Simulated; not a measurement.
# Single-point calculation, with input and output: C$_{2}$H$_{7}$FSi

System: C$_{2}$H$_{7}$FSi.
Method: RKS PBE-QIDH (frozen core)/def2-TZVPP.

The geometry comes from this level: PBE0-D4/def2-TZVP.

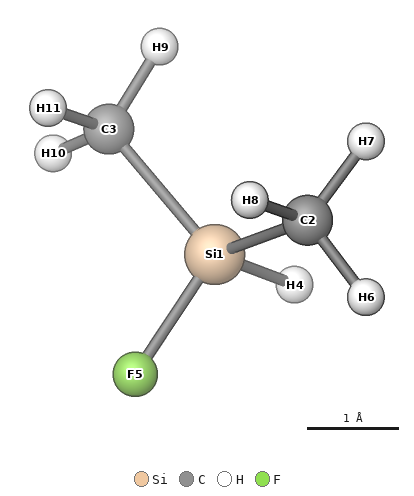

Figure 1. The structure as given in the input (ball-and-stick view, seen at a tilt; atoms are numbered from 1 in the order of the input).

### Input file
```yaml
crystal:
  periodic: [false, false, false]
  atoms:
    - {symbol: Si, position_ang: [-0.435978, 0.335407, -1.119801]}
    - {symbol: C, position_ang: [-1.792360, -0.196464, 0.031327]}
    - {symbol: C, position_ang: [1.027638, -0.806520, -1.079789]}
    - {symbol: H, position_ang: [-0.953826, 0.471487, -2.508235]}
    - {symbol: F, position_ang: [0.057489, 1.799493, -0.671660]}
    - {symbol: H, position_ang: [-2.618813, 0.517643, 0.018122]}
    - {symbol: H, position_ang: [-2.185768, -1.172419, -0.266409]}
    - {symbol: H, position_ang: [-1.427908, -0.277676, 1.058460]}
    - {symbol: H, position_ang: [0.741104, -1.807530, -1.414096]}
    - {symbol: H, position_ang: [1.822408, -0.446903, -1.737157]}
    - {symbol: H, position_ang: [1.433305, -0.890855, -0.068476]}
basis:
  gaussian: {orbitals: def2-TZVPP}
hamiltonian: {xc: {name: PBE-QIDH}}
```

Machine: 8 threads of Arm Neoverse N1, 23 GiB of memory available, shared host.

Run as:
```bash
dft run in.yaml --threads 8 --pin off --events-out ev --progress --plain --max-ram 19148MiB
```

### The program's output
```
Functional definition: PBE-QIDH
  name "PBE-QIDH"
  cite "Brémond, Sancho-García, Pérez-Jiménez & Adamo, J. Chem. Phys. 141, 031101 (2014) doi:10.1063/1.4890314"
  cite "Perdew, Burke & Ernzerhof, Phys. Rev. Lett. 77, 3865 (1996) doi:10.1103/PhysRevLett.77.3865"
  parameter a = 3^(-1/3)
  parameter c = 1/3
  exchange = (1 - a)*pbe_x + a*exact_x
  correlation = (1 - c)*pbe_c + c*(mp2_os + mp2_ss)
1344 factors; integrals over basis functions are off by at most 1.1e-3 eV
mean field evaluation 1: about -12764.0085 eV, gradient 4.8e1 eV
mean field evaluation 2: about -12764.1236 eV, gradient 4.8e1 eV
mean field evaluation 4: about -12768.6724 eV, gradient 3.7e0 eV
mean field evaluation 8: about -12768.7049 eV, gradient 3.3e-1 eV
mean field evaluation 16: about -12768.7050 eV, gradient 1.6e-5 eV
mean field -12768.70503552 eV, -469.2412551163 hartree, gradient 3.4e-6 eV, S^2 0.000000; 0 other end points of the search recorded, 0 dependent functions left out
8 core orbitals not correlated: weight in the atoms' cores, before any rotation towards them, 1.000 or more for the frozen orbitals, at most 0.000 for the correlated occupied ones
reference -12768.70504751 eV, -469.2412555568 hartree; 13, 13 occupied and 212, 212 virtual orbitals, 1344 factors
second order -22.29257121 eV of doubles, -0.00000000 eV of singles
Total energy: -12776.13590458 eV, -469.5143345173 hartree
```

### Key numbers

- outcome: converged
- total energy: −12776.1359 eV
- mean-field energy: −12768.7050 eV
- SCF solution under orbital rotations: stable
- wall time: 4.1 s (CPU time 27 s)
- peak memory: 0.7 GiB
